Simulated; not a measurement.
# BaO: how the Seebeck coefficient falls with doping

BaO (space group Fm3̄m, No. 225), with a = 5.500 Å. The bands were computed in Quantum ESPRESSO with PBEsol on 18 × 18 × 18 k-points. The Boltzmann equation is solved for rigid bands with a constant relaxation time τ.

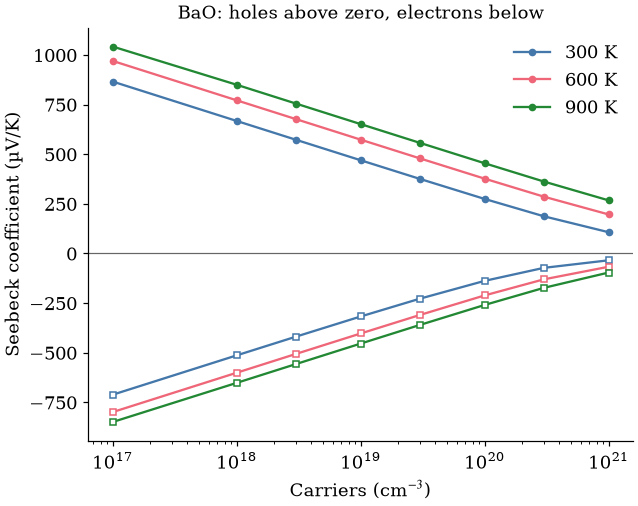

With 10²⁰ carriers per cm³ at 300 K, holes give 275 µV/K and electrons −138 µV/K. The larger value goes with the band edge that holds more states: the density-of-states masses at 300 K are 3.7 m_e for holes and 1.1 m_e for electrons, all valleys counted. Between 10¹⁸ and 10¹⁹ cm⁻³ |S| of holes falls by 198 µV/K, close to (k_B/e) ln 10 = 198 µV/K, the step per tenfold doping when carriers are few enough for Boltzmann statistics. Heating from 300 to 900 K raises |S| at every doping shown.

Wall times in the study that this comes from, which may hold more runs than are used here (Quantum ESPRESSO's pw.x, PBEsol, BaO, 2 atoms, cutoff 84 Ry), all on 4 MPI ranks of Intel Xeon Platinum 8375C at 2.90GHz (Ice Lake), shared host:

| run | k-mesh | dense mesh | wall time |
| --- | --- | --- | --- |
| SCF | 8×8×8 | – | 7.6 s |
| states at fixed density | 18×18×18 | 18×18×18 | 21 s |
| bands at fixed density | – | – | 18 s |

Each time is that of one step. Some steps read the files of earlier runs, which need not all be listed here.

[This study's Quantum ESPRESSO runs used version 7.5.]
